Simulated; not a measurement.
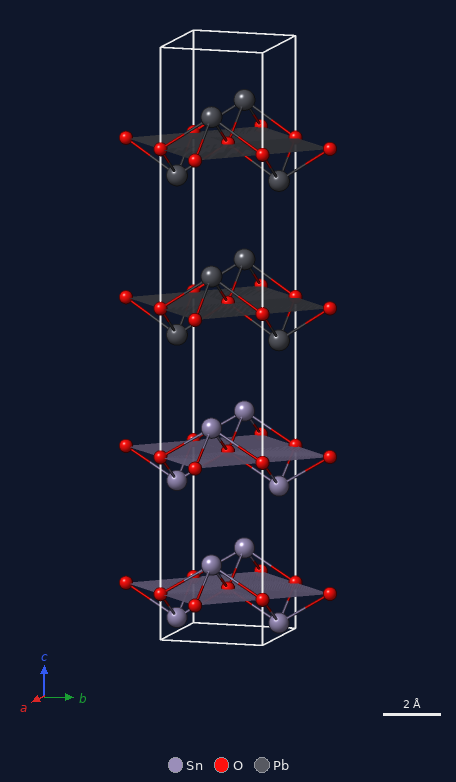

The structure as given in the input (polyhedral view of the cell of the calculation, seen slightly off an axis; polyhedra are completed across the faces of the cell). An atom can appear more than once, as a periodic image.

# Geometry relaxation of SnPbO2 (part 1 of 2)

- system: SnPbO2 (interface cell, 16 atoms in the cell)
- method: DFT r2SCAN, scalar-relativistic, plane waves, PAW, no spin polarisation

The structure derives from an entry of the Crystallography Open Database. It belongs to a series of runs on one base structure; here: coherent stack.

Input file:
```yaml
crystal:
  lattice:
    - [3.8080256431, 0.0, 0.0]
    - [0.0, 3.8080256431, 0.0]
    - [0.0, 0.0, 21.3568471956]
  atoms:
    - { symbol: Sn, position: [0.5, 0.0, 0.0234116953] }
    - { symbol: O, position: [0.0, 0.0, 0.0771189544] }
    - { symbol: O, position: [0.5, 0.5, 0.0771189544] }
    - { symbol: Sn, position: [0.0, 0.5, 0.1308262135] }
    - { symbol: Sn, position: [0.5, 0.0, 0.2544444525] }
    - { symbol: O, position: [0.0, 0.0, 0.3081517116] }
    - { symbol: O, position: [0.5, 0.5, 0.3081517116] }
    - { symbol: Sn, position: [0.0, 0.5, 0.3618589707] }
    - { symbol: Pb, position: [0.5, 0.0, 0.5003324017] }
    - { symbol: O, position: [0.0, 0.0, 0.5590662002] }
    - { symbol: O, position: [0.5, 0.5, 0.5590662002] }
    - { symbol: Pb, position: [0.0, 0.5, 0.6177999988] }
    - { symbol: Pb, position: [0.5, 0.0, 0.7692996445] }
    - { symbol: O, position: [0.0, 0.0, 0.8280334431] }
    - { symbol: O, position: [0.5, 0.5, 0.8280334431] }
    - { symbol: Pb, position: [0.0, 0.5, 0.8867672416] }
basis:
  ecutwfc: 500
kpoints:
  mp_grid: { grid: [9, 9, 2] }
hamiltonian:
  xc: r2scan
scf:
  occupations: { method: gaussian, width: 0.02 }
output:
  forces: true
  stress: true
  eigenvalues: true
  populations: true
relax:
  adjacent_minimum: "off"
  f_tol: 0.02
  max_steps: 70
  cell: { fix: [a, b, gamma], stress_tol: 0.15 }
```

Command:
```bash
dft run input.yaml --threads 2 --pin off --max-ram 5120MiB --backend cpu --events-out ev --progress --plain --runs-dir out
```

Log:
```
Engine: dft, aarch64-unknown-linux-gnu
Pseudopotentials: kind: paw
Pseudopotential: Sn, paw, valence charge 14, recommended cutoff 500 eV (meta_gga), Sn.paw
Pseudopotential: O, paw, valence charge 6, recommended cutoff 500 eV (meta_gga), O.paw
Pseudopotential: Pb, paw, valence charge 14, recommended cutoff 500 eV (meta_gga), Pb.paw
Functional definition: r2SCAN
  parameter k0 = 0.174
  parameter k1 = 0.065
  parameter a1 = 4.9479
  exchange = r2scan_x(k0 = k0, k1 = k1, a1 = a1)
  correlation = r2scan_c
Crystal: 16 atoms, lattice volume = 309.697 Å³
Basis set: ecut = 500 eV, 7837 PW (Γ), exchange–correlation on 120×120×640 points (64 copies of the dense FFT grid, shifted against one another)
Bands: 96, of which v1, the nominal top of the filled ones, is band 80 counted from 1 (79 counted from 0)
Symmetry: 8 space group operations
Space group: P4mm (ITA 99), of the structure as read, at distance tolerance 6.8e-5 Å
k-points: 30 of 162
Non-local potential: Sn, projectors of the file, l = 0: 2, l = 1: 2, l = 2: 2, l = 3: 2
Non-local potential: O, projectors of the file, l = 0: 2, l = 1: 2, l = 2: 1
Non-local potential: Pb, projectors of the file, l = 0: 2, l = 1: 2, l = 2: 2, l = 3: 2
PAW form: soft (Blöchl's): semilocal exchange-correlation on the pseudo side does not see the compensation charge
PAW frozen core: Sn, regenerated for the run's functional (the file was generated under x = pbe(κ = 0.804, μ = 0.2195149727645171), c = pbe(β = 0.06672455060314922))
PAW frozen core: O, regenerated for the run's functional (the file was generated under x = pbe(κ = 0.804, μ = 0.2195149727645171), c = pbe(β = 0.06672455060314922))
PAW frozen core: Pb, regenerated for the run's functional (the file was generated under x = pbe(κ = 0.804, μ = 0.2195149727645171), c = pbe(β = 0.06672455060314922))
PAW one-centre angular grid: Sn, 590 points (default); XC on 249 of its mesh's 2787 points in the sphere
PAW one-centre angular grid: O, 302 points (default); XC on 160 Gauss nodes
PAW one-centre angular grid: Pb, 590 points (default); XC on 160 Gauss nodes
Initial density: superposition of atomic densities (neutral atoms: chi_scale 0, normalization atom), corrected by the library's trained network
Initial wavefunctions: pseudopotential atomic-orbital guess
Functional: x = r2scan, c = r2scan; τ floored in thin density (d = 2e-4 eV/Å³)
SCF iter   1: F=—  HF=-76386.116376 eV  |F-HF|=—  |Δ(HF+E_count)|=         —  Δρ=8.85e-3  dr2=2.43e-1  dr2_τ=4.70e-1  ethr=1.77e-3  ⟨swp⟩=6.7  Hψ=11981  notcnv=0  defer=17
preconditioner: auto → Resta (q_TF=auto, 2.444 Å⁻¹)  ε∞=3.3  [insulator: Δε(μ)=1.068 eV  Ē_g=17.669 eV  σ=0.020 eV  W_gap=1.00  n_scr=88 (ndim 8)  ℏωp=26.7 eV  f_vac=0.054  D(μ)=0.00/eV (n_scr^D=0)  ε∞_Penn≈3.3]
SCF iter   2: F=—  HF=-76386.400888 eV  |F-HF|=—  |Δ(HF+E_count)|=   2.85e-1  Δρ=5.03e-3  dr2=4.24e-2  dr2_τ=5.20e-3  ethr=1.52e-4  ⟨swp⟩=3.0  Hψ=5573  notcnv=0  defer=255
SCF iter   3: F=—  HF=-76386.401051 eV  |F-HF|=—  |Δ(HF+E_count)|=   1.63e-4  Δρ=1.85e-3  dr2=9.26e-3  dr2_τ=1.06e-3  ethr=2.65e-5  ⟨swp⟩=3.0  Hψ=5043  notcnv=0  defer=255
SCF iter   4: F=—  HF=-76386.400900 eV  |F-HF|=—  |Δ(HF+E_count)|=   1.52e-4  Δρ=6.85e-4  dr2=1.31e-3  dr2_τ=2.10e-4  ethr=5.79e-6  ⟨swp⟩=2.0  Hψ=4568  notcnv=0  defer=255
SCF iter   5: F=—  HF=-76386.400824 eV  |F-HF|=—  |Δ(HF+E_count)|=   7.58e-5  Δρ=1.75e-4  dr2=7.20e-5  dr2_τ=8.87e-6  ethr=8.18e-7  ⟨swp⟩=2.0  Hψ=3794  notcnv=0  defer=255
SCF iter   6: F=—  HF=-76386.401077 eV  |F-HF|=—  |Δ(HF+E_count)|=   2.53e-4  Δρ=7.09e-5  dr2=1.51e-5  dr2_τ=1.19e-6  ethr=4.50e-8  ⟨swp⟩=2.0  Hψ=3670  notcnv=0  defer=255
SCF iter   7: F=—  HF=-76386.401080 eV  |F-HF|=—  |Δ(HF+E_count)|=   2.74e-6  Δρ=1.62e-5  dr2=9.76e-7  dr2_τ=7.23e-8  ethr=9.46e-9  ⟨swp⟩=2.0  Hψ=4434  notcnv=0  defer=255
SCF iter   8: F=—  HF=-76386.401080 eV  |F-HF|=—  |Δ(HF+E_count)|=   3.87e-7  Δρ=5.74e-6  dr2=1.30e-7  dr2_τ=4.13e-9  ethr=6.10e-10  ⟨swp⟩=2.0  Hψ=4095  notcnv=0  defer=255
SCF iter   9: F=-76386.401080 eV  HF=-76386.401080 eV  |F-HF|=1.12e-8  |Δ(HF+E_count)|=   6.04e-8  Δρ=2.04e-6  dr2=1.95e-8  dr2_τ=1.21e-9  ethr=6.25e-11  ⟨swp⟩=12.9  Hψ=14566  notcnv=0
SCF 1 converged in 9 iterations: F = -76386.401080 eV  dr2 = 1.95e-8
  greatest PAW one-centre occupation: 0.994 electrons in one spin orbital (limit 2), on the Sn atom at site 7 (counted from 0), in its partial waves of l = 2
relax step   1: F+E_penalty+E_count = -76386.40108027 eV  Δ(F+E_penalty+E_count) = +0.000e0 eV  max|allowed force component| = 5.544e-2 eV/Å  Δτ_max = 0.0000 Å  P = +2.231 GPa  Ω = 309.697 Å³  fix = [a, b, gamma]  reactions: a +3.272, b +3.272 GPa  (9 SCF iters, dr2 threshold 1.00e-7 eV, accepted)
Crystal: 16 atoms, lattice volume = 311.095 Å³
Basis set: ecut = 500 eV, 7855 PW (Γ), exchange–correlation on 120×120×640 points (64 copies of the dense FFT grid, shifted against one another)
Initial density: handed on by an earlier stage of this run
Initial wavefunctions: those handed on with the density
iter 1 solved again at ethr=6.40e-5 eV; its pass at ethr=3.10e-3 eV (dr2=1.02e-1 eV) is discarded
SCF iter   1: F=—  HF=-76385.931316 eV  |F-HF|=—  |Δ(HF+E_count)|=         —  Δρ=6.78e-3  dr2=1.05e-1  dr2_τ=1.52e0  ethr=6.40e-5  ⟨swp⟩=5.7  Hψ=13585  notcnv=0  defer=5
preconditioner: auto → Resta (q_TF=auto, 2.442 Å⁻¹)  ε∞=3.3  [insulator: Δε(μ)=0.844 eV  Ē_g=17.583 eV  σ=0.020 eV  W_gap=1.00  n_scr=88 (ndim 8)  ℏωp=26.6 eV  f_vac=0.060  D(μ)=0.00/eV (n_scr^D=0)  ε∞_Penn≈3.3]
SCF iter   2: F=—  HF=-76386.394155 eV  |F-HF|=—  |Δ(HF+E_count)|=   4.63e-1  Δρ=3.13e-3  dr2=1.94e-2  dr2_τ=1.47e-3  ethr=6.40e-5  ⟨swp⟩=5.8  Hψ=6902  notcnv=0  defer=24
SCF iter   3: F=—  HF=-76386.395802 eV  |F-HF|=—  |Δ(HF+E_count)|=   1.65e-3  Δρ=1.65e-3  dr2=4.45e-3  dr2_τ=3.52e-4  ethr=1.21e-5  ⟨swp⟩=3.9  Hψ=4424  notcnv=0  defer=58
SCF iter   4: F=—  HF=-76386.397974 eV  |F-HF|=—  |Δ(HF+E_count)|=   2.17e-3  Δρ=6.93e-4  dr2=1.27e-3  dr2_τ=1.76e-4  ethr=2.78e-6  ⟨swp⟩=2.5  Hψ=5118  notcnv=0  defer=66
SCF iter   5: F=—  HF=-76386.397925 eV  |F-HF|=—  |Δ(HF+E_count)|=   4.89e-5  Δρ=2.39e-4  dr2=1.81e-4  dr2_τ=2.09e-5  ethr=7.92e-7  ⟨swp⟩=2.0  Hψ=4666  notcnv=0  defer=71
SCF iter   6: F=—  HF=-76386.398121 eV  |F-HF|=—  |Δ(HF+E_count)|=   1.96e-4  Δρ=6.99e-5  dr2=2.08e-5  dr2_τ=1.19e-6  ethr=1.13e-7  ⟨swp⟩=2.0  Hψ=4472  notcnv=0  defer=71
SCF iter   7: F=—  HF=-76386.398123 eV  |F-HF|=—  |Δ(HF+E_count)|=   1.94e-6  Δρ=3.23e-5  dr2=3.69e-6  dr2_τ=3.82e-7  ethr=1.30e-8  ⟨swp⟩=2.0  Hψ=4491  notcnv=0  defer=71
SCF iter   8: F=—  HF=-76386.398123 eV  |F-HF|=—  |Δ(HF+E_count)|=   2.71e-7  Δρ=9.72e-6  dr2=3.39e-7  dr2_τ=2.55e-8  ethr=2.30e-9  ⟨swp⟩=2.0  Hψ=4427  notcnv=0  defer=71
SCF iter   9: F=-76386.398124 eV  HF=-76386.398124 eV  |F-HF|=8.53e-9  |Δ(HF+E_count)|=   1.52e-7  Δρ=2.88e-6  dr2=3.11e-8  dr2_τ=1.54e-9  ethr=1.20e-10  ⟨swp⟩=11.5  Hψ=13919  notcnv=0
SCF 2 converged in 9 iterations: F = -76386.398124 eV  dr2 = 3.11e-8
  greatest PAW one-centre occupation: 0.994 electrons in one spin orbital (limit 2), on the Sn atom at site 0 (counted from 0), in its partial waves of l = 2
relax step   2: F+E_penalty+E_count = -76386.39812362 eV  Δ(F+E_penalty+E_count) = +2.957e-3 eV  max|allowed force component| = 9.483e-2 eV/Å  Δτ_max = 0.0800 Å  P = +2.164 GPa  Ω = 311.095 Å³  energy of the carried Pulay correction = -3.451e-4 eV  fix = [a, b, gamma]  (9 SCF iters, dr2 threshold 1.92e-7 eV, rejected (line search))
Crystal: 16 atoms, lattice volume = 311.613 Å³
Basis set: ecut = 500 eV, 7871 PW (Γ), exchange–correlation on 120×120×640 points (64 copies of the dense FFT grid, shifted against one another)
iter 1 solved again at ethr=3.90e-5 eV; its pass at ethr=3.10e-3 eV (dr2=6.25e-2 eV) is discarded
SCF iter   1: F=—  HF=-76386.207058 eV  |F-HF|=—  |Δ(HF+E_count)|=         —  Δρ=5.03e-3  dr2=6.39e-2  dr2_τ=7.54e-1  ethr=3.90e-5  ⟨swp⟩=5.3  Hψ=13312  notcnv=0  defer=2
preconditioner: auto → Resta (q_TF=auto, 2.441 Å⁻¹)  ε∞=3.3  [insulator: Δε(μ)=1.071 eV  Ē_g=17.601 eV  σ=0.020 eV  W_gap=1.00  n_scr=88 (ndim 8)  ℏωp=26.6 eV  f_vac=0.058  D(μ)=0.00/eV (n_scr^D=0)  ε∞_Penn≈3.3]
SCF iter   2: F=—  HF=-76386.400320 eV  |F-HF|=—  |Δ(HF+E_count)|=   1.93e-1  Δρ=2.27e-3  dr2=8.86e-3  dr2_τ=7.21e-4  ethr=3.90e-5  ⟨swp⟩=5.8  Hψ=6925  notcnv=0  defer=16
SCF iter   3: F=—  HF=-76386.401466 eV  |F-HF|=—  |Δ(HF+E_count)|=   1.15e-3  Δρ=1.09e-3  dr2=1.92e-3  dr2_τ=1.61e-4  ethr=5.54e-6  ⟨swp⟩=3.6  Hψ=4366  notcnv=0  defer=16
SCF iter   4: F=—  HF=-76386.402450 eV  |F-HF|=—  |Δ(HF+E_count)|=   9.85e-4  Δρ=4.57e-4  dr2=5.76e-4  dr2_τ=7.93e-5  ethr=1.20e-6  ⟨swp⟩=2.1  Hψ=5008  notcnv=0  defer=19
SCF iter   5: F=—  HF=-76386.402400 eV  |F-HF|=—  |Δ(HF+E_count)|=   5.01e-5  Δρ=1.32e-4  dr2=5.65e-5  dr2_τ=6.22e-6  ethr=3.60e-7  ⟨swp⟩=2.1  Hψ=4696  notcnv=0  defer=19
SCF iter   6: F=—  HF=-76386.402412 eV  |F-HF|=—  |Δ(HF+E_count)|=   1.19e-5  Δρ=3.52e-5  dr2=5.57e-6  dr2_τ=2.65e-7  ethr=3.53e-8  ⟨swp⟩=2.0  Hψ=4336  notcnv=0  defer=19
SCF iter   7: F=—  HF=-76386.402612 eV  |F-HF|=—  |Δ(HF+E_count)|=   2.00e-4  Δρ=2.09e-5  dr2=1.42e-6  dr2_τ=1.51e-7  ethr=3.48e-9  ⟨swp⟩=2.0  Hψ=4563  notcnv=0  defer=19
SCF iter   8: F=—  HF=-76386.402612 eV  |F-HF|=—  |Δ(HF+E_count)|=   6.06e-8  Δρ=5.55e-6  dr2=1.06e-7  dr2_τ=8.82e-9  ethr=8.88e-10  ⟨swp⟩=2.0  Hψ=4573  notcnv=0  defer=19
SCF iter   9: F=—  HF=-76386.402612 eV  |F-HF|=—  |Δ(HF+E_count)|=   4.30e-8  Δρ=1.79e-6  dr2=1.17e-8  dr2_τ=8.49e-10  ethr=6.60e-11  ⟨swp⟩=2.0  Hψ=3929  notcnv=0  defer=19
SCF iter  10: F=—  HF=-76386.402612 eV  |F-HF|=—  |Δ(HF+E_count)|=   5.40e-9  Δρ=1.01e-6  dr2=3.34e-9  dr2_τ=3.45e-10  ethr=7.33e-12  ⟨swp⟩=2.0  Hψ=4558  notcnv=0  defer=19
SCF iter  11: F=-76386.402612 eV  HF=-76386.402612 eV  |F-HF|=1.46e-11  |Δ(HF+E_count)|=  7.28e-11  Δρ=3.84e-7  dr2=3.91e-10  dr2_τ=4.11e-11  ethr=1.00e-12  ⟨swp⟩=9.8  Hψ=13194  notcnv=0
SCF 3 converged in 11 iterations: F = -76386.402612 eV  dr2 = 3.91e-10
relax step   3: F+E_penalty+E_count = -76386.40261203 eV  Δ(F+E_penalty+E_count) = -1.532e-3 eV  max|allowed force component| = 2.178e-2 eV/Å  Δτ_max = 0.0388 Å  P = +2.142 GPa  Ω = 311.613 Å³  energy of the carried Pulay correction = -4.723e-4 eV  fix = [a, b, gamma]  reactions: a +3.179, b +3.179 GPa  (11 SCF iters, accepted)
Crystal: 16 atoms, lattice volume = 312.001 Å³
Basis set: ecut = 500 eV, 7887 PW (Γ), exchange–correlation on 120×120×640 points (64 copies of the dense FFT grid, shifted against one another)
iter 1 solved again at ethr=4.07e-7 eV; its pass at ethr=3.10e-3 eV (dr2=6.51e-4 eV) is discarded
SCF iter   1: F=—  HF=-76386.400366 eV  |F-HF|=—  |Δ(HF+E_count)|=         —  Δρ=5.44e-4  dr2=6.48e-4  dr2_τ=8.43e-3  ethr=4.07e-7  ⟨swp⟩=3.9  Hψ=12384  notcnv=0  defer=1
preconditioner: auto → Resta (q_TF=auto, 2.441 Å⁻¹)  ε∞=3.3  [insulator: Δε(μ)=1.029 eV  Ē_g=17.598 eV  σ=0.020 eV  W_gap=1.00  n_scr=88 (ndim 8)  ℏωp=26.6 eV  f_vac=0.059  D(μ)=0.00/eV (n_scr^D=0)  ε∞_Penn≈3.3]
SCF iter   2: F=—  HF=-76386.402419 eV  |F-HF|=—  |Δ(HF+E_count)|=   2.05e-3  Δρ=2.53e-4  dr2=1.15e-4  dr2_τ=7.69e-6  ethr=4.05e-7  ⟨swp⟩=2.5  Hψ=5769  notcnv=0
SCF iter   3: F=—  HF=-76386.402430 eV  |F-HF|=—  |Δ(HF+E_count)|=   1.10e-5  Δρ=1.08e-4  dr2=2.11e-5  dr2_τ=1.90e-6  ethr=7.21e-8  ⟨swp⟩=2.0  Hψ=4484  notcnv=0
SCF iter   4: F=—  HF=-76386.402638 eV  |F-HF|=—  |Δ(HF+E_count)|=   2.08e-4  Δρ=3.69e-5  dr2=3.75e-6  dr2_τ=5.30e-7  ethr=1.32e-8  ⟨swp⟩=2.0  Hψ=4867  notcnv=0
SCF iter   5: F=—  HF=-76386.402638 eV  |F-HF|=—  |Δ(HF+E_count)|=   9.22e-8  Δρ=1.49e-5  dr2=6.89e-7  dr2_τ=7.95e-8  ethr=2.34e-9  ⟨swp⟩=2.0  Hψ=4680  notcnv=0
SCF iter   6: F=—  HF=-76386.402638 eV  |F-HF|=—  |Δ(HF+E_count)|=   2.46e-8  Δρ=3.66e-6  dr2=8.18e-8  dr2_τ=1.80e-9  ethr=4.30e-10  ⟨swp⟩=2.0  Hψ=3983  notcnv=0
SCF iter   7: F=-76386.402638 eV  HF=-76386.402638 eV  |F-HF|=1.05e-9  |Δ(HF+E_count)|=   2.53e-8  Δρ=1.27e-6  dr2=8.16e-9  dr2_τ=3.35e-10  ethr=1.85e-11  ⟨swp⟩=10.3  Hψ=13726  notcnv=0
SCF 4 converged in 7 iterations: F = -76386.402638 eV  dr2 = 8.16e-9
relax step   4: F+E_penalty+E_count = -76386.40263799 eV  Δ(F+E_penalty+E_count) = -2.596e-5 eV  max|allowed force component| = 1.259e-3 eV/Å  Δτ_max = 0.0076 Å  P = +2.093 GPa  Ω = 312.001 Å³  energy of the carried Pulay correction = -5.677e-4 eV  fix = [a, b, gamma]  reactions: a +3.136, b +3.136 GPa  (7 SCF iters, dr2 threshold 2.96e-8 eV, accepted)
Initial wavefunctions: pseudopotential atomic-orbital guess (no wavefunctions were taken with the density)
iter 1 solved again at ethr=1.42e-7 eV; its pass at ethr=3.10e-3 eV (dr2=2.27e-4 eV) is discarded
SCF iter   1: F=—  HF=-76386.402898 eV  |F-HF|=—  |Δ(HF+E_count)|=         —  Δρ=5.78e-5  dr2=2.69e-7  dr2_τ=4.12e-7  ethr=1.42e-7  ⟨swp⟩=4.2  Hψ=20749  notcnv=0
preconditioner: auto → Resta (q_TF=auto, 2.441 Å⁻¹)  ε∞=3.3  [insulator: Δε(μ)=1.028 eV  Ē_g=17.598 eV  σ=0.020 eV  W_gap=1.00  n_scr=88 (ndim 8)  ℏωp=26.6 eV  f_vac=0.059  D(μ)=0.00/eV (n_scr^D=0)  ε∞_Penn≈3.3]
SCF iter   2: F=—  HF=-76386.403186 eV  |F-HF|=—  |Δ(HF+E_count)|=   2.88e-4  Δρ=2.93e-5  dr2=8.43e-8  dr2_τ=9.55e-7  ethr=1.68e-10  ⟨swp⟩=3.2  Hψ=6021  notcnv=0
SCF iter   3: F=—  HF=-76386.403204 eV  |F-HF|=—  |Δ(HF+E_count)|=   1.83e-5  Δρ=5.45e-6  dr2=6.01e-8  dr2_τ=1.69e-8  ethr=5.27e-11  ⟨swp⟩=2.1  Hψ=4700  notcnv=0
SCF iter   4: F=—  HF=-76386.403205 eV  |F-HF|=—  |Δ(HF+E_count)|=   1.49e-7  Δρ=9.14e-7  dr2=2.36e-9  dr2_τ=1.97e-10  ethr=3.76e-11  ⟨swp⟩=2.0  Hψ=3679  notcnv=0
SCF iter   5: F=-76386.403205 eV  HF=-76386.403205 eV  |F-HF|=5.82e-11  |Δ(HF+E_count)|=  1.75e-10  Δρ=1.99e-7  dr2=9.80e-11  dr2_τ=1.29e-11  ethr=1.00e-12  ⟨swp⟩=6.7  Hψ=11027  notcnv=0
SCF 5 converged in 5 iterations: F = -76386.403205 eV  dr2 = 9.80e-11
relax step   5: F+E_penalty+E_count = -76386.40320456 eV  Δ(F+E_penalty+E_count) = -5.666e-4 eV  max|allowed force component| = 1.286e-3 eV/Å  Δτ_max = 0.0000 Å  P = +2.092 GPa  Ω = 312.001 Å³  fix = [a, b, gamma]  reactions: a +3.135, b +3.135 GPa  stress off target by 4.93e-3 GPa on what of the cell is left free  SCF on the basis re-selected at this cell (its energy is not comparable with the rows above)  (5 SCF iters)
```

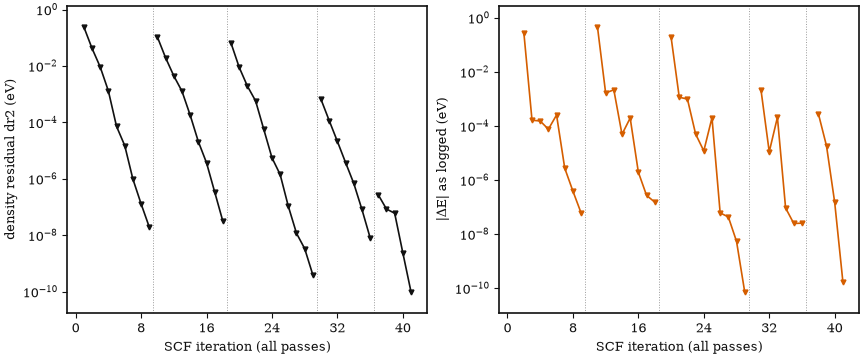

Convergence of the self-consistent field: density residual dr2 and size of the energy change against the SCF iteration. The dotted lines part the SCF passes of the relaxation: geometry steps, rejected trials and re-solves on a re-selected basis. The 5 passes take 5 to 11 iterations each, 41 in all.

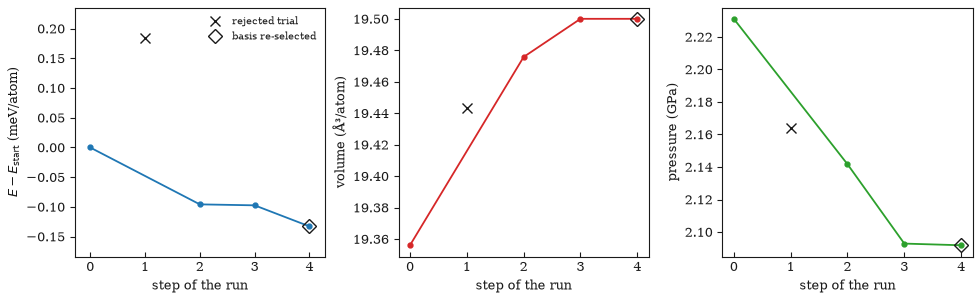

Progress of the relaxation, step by step (the first geometry is step 0 here and step 1 in the log).

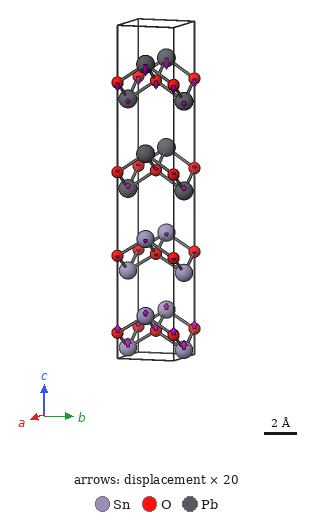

The starting structure with the displacements (without the part carried along by the change of the cell) as pink arrows, magnified 20 times (ball-and-stick view of the cell of the calculation, seen slightly off an axis). Over 3 geometry steps the energy falls by 0.1 meV per atom. The largest force component goes from 0.055 to 0.0013 eV/Å. The pressure goes from 2.23 to 2.09 GPa. The line search rejected the trial step at point 1 (counted from 0) and went back. Pb16 moves most relative to the cell: 0.039 Å. By element the largest moves are Pb 0.039 Å, Sn 0.033 Å, O 0.029 Å. The volume changes by +0.7 %, with a = b stay at 3.808 Å, c 21.357 → 21.516 Å (+0.7 %). A last SCF at the same geometry on a re-selected plane-wave basis shifts the energy by next to nothing (0.0 meV per atom). (Atoms are counted from 1 in the order of the input.)

```
basis re-selected at this cell: Δ(F+E_penalty+E_count) = -5.666e-4 eV, ΔP = -0.001 GPa vs the last step (what re-selecting the basis moved, of the pressure what is left beyond the Pulay correction that the steps carried, after the strain that the cell walked since its last selection, with what the two solves' SCF thresholds leave and, on support functions, any second-order correction that the steps lacked; it is no measure of the basis error at this ecutwfc). This SCF's stress stands 4.93e-3 GPa from its target on what of the cell is left free (relax.cell.stress_tol is 1.50e-1 GPa) and its largest allowed force component is 1.29e-3 eV/Å (relax.f_tol is 2.00e-2 eV/Å): within both
SCF converged after 5 iterations
Free energy (F): -76386.403205 eV
Harris-Foulkes:  -76386.403205 eV  (|F-HF|=5.82e-11)
Internal energy: -76386.403205 eV  (E = F + TS)
E sigma→0 (E₀):  -76386.403205 eV
Fermi energy:    9.112860 eV
```

Time and hardware: the r2SCAN cell relaxation behind this (16 atoms in its input) took 10 min of wall time on 2 threads of Arm Neoverse V2, with a peak memory of 1.6 GiB. The host was shared, and the program was a development build.
